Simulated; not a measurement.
In doubt: one-shot GW on d or f shells is unsure (in some of the runs), so the values of those runs are not to be relied on.

System: AgCl (Fm-3m).

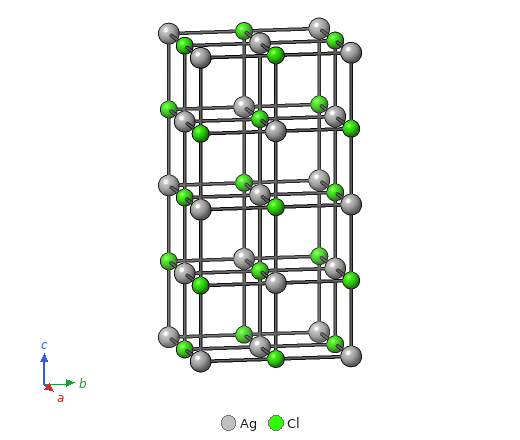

The structure (silver light grey, chlorine green). 1×1×2 conventional cells are drawn. Some periodic images of atoms are drawn too.

```yaml
crystal:
  lattice:
    - [0.00000, 2.77266, 2.77266]
    - [2.77266, 0.00000, 2.77266]
    - [2.77266, 2.77266, 0.00000]
  atoms:
    - { symbol: Ag, position: [0.00000, 0.00000, 0.00000] }
    - { symbol: Cl, position: [0.50000, 0.50000, 0.50000] }
```

The cell and positions are those that the Materials Project relaxed with its own functionals (PBE, PBE+U or r2SCAN), kept fixed. PAW set soft_2, made with PBE.

Gaps computed with an electronic-structure code without a self-energy: LDA 0.61 eV, PBE 0.91 eV, PBE+SOC 0.87 eV, r2SCAN 1.48 eV, PBE0 3.12 eV and DDH-PBE0 2.63 eV. The mean ε∞ by PBE perturbation theory is 5.10.

Q: What gap should G0W0 on PBE give (6×6×6 mesh, 273 empty bands, screening to 200 eV, default PAW files)?

About 2.09 eV: on its mesh the run moves the gap from 0.91 eV by +1.17 eV. Among the scalar-relativistic levels given, DDH-PBE0 is nearest (+0.54 eV). One-shot corrections scale roughly with one over ε∞, here 0.20. Spin-orbit coupling is not in that value; its −0.04 eV at the PBE level would bring it to about 2.04 eV. Bands and cutoff are finite, so the gap is not at the basis limit. The miss can reach some tenths of an eV and take either sign; the mesh is an error of its own. The 6×6×6 mesh is coarse for this cell (its supercell is 24 Å along the shortest edge). The RPA ε∞ on it, from the PBE start, is 4.95; such meshes misread the long-range screening, most where the gap is narrow. A d shell, filled or nearly so, lies near the gap. One-shot GW converges very slowly in bands there, not always from below, and on a semilocal start the gap tends to come out low; starts rich in exact exchange can overshoot instead. The many-body steps are scalar-relativistic: spin-orbit coupling is not in them.

Measured cost of this study's runs, whether or not they are used above (AgCl, 2 atoms), all on 1 × NVIDIA H100 80GB HBM3 (shared by up to 6 runs) with 3 threads of AMD EPYC 7R13 (Zen 3), shared host:

| run | level | k-mesh | cutoff | empty bands | screening cutoff | frequencies | wall time |
| --- | --- | --- | --- | --- | --- | --- | --- |
| SCF and bands | PBE | 8×8×8 | 420 eV | – | – | – | 10 s |
| G0W0 | PBE | 6×6×6 | 420 eV | 273 | 200 eV | contour deformation | 30 s |
| SCF and bands | r2SCAN | 8×8×8 | 500 eV | – | – | – | 9.7 s |
| SCF and bands | PBE, spin-orbit | 8×8×8 | 420 eV | – | – | – | 5.8 s |
| dielectric response | PBE | 6×6×6 | 420 eV | – | – | – | 15 s |
| SCF and bands | PBE0 | 4×4×4 | 420 eV | – | – | – | 9.4 s |
| SCF and bands | LDA | 8×8×8 | 420 eV | – | – | – | 4.8 s |
| SCF and bands | dielectric-dependent PBE0 | 4×4×4 | 420 eV | – | – | – | 17 s |

[Paths, hosts, dates, memory and timing lines, banners, echoed tables and standing remarks are left out of the program output.]

[Logs are printed without paths, hosts, clocks, repeated set-up lines and the standing remarks that a program may print on its own settings, such as how far it seeks lower states.]

[Runs of the session that timed out or met a known fault of the program may be left out.]

[Cells called generated may have been cut or substituted from an entry of the Crystallography Open Database or the Materials Project.]

[Hosts, paths, dates, database ids (printed as entryN), source tags and the programs' standing remarks are cut or masked in the printed files.]
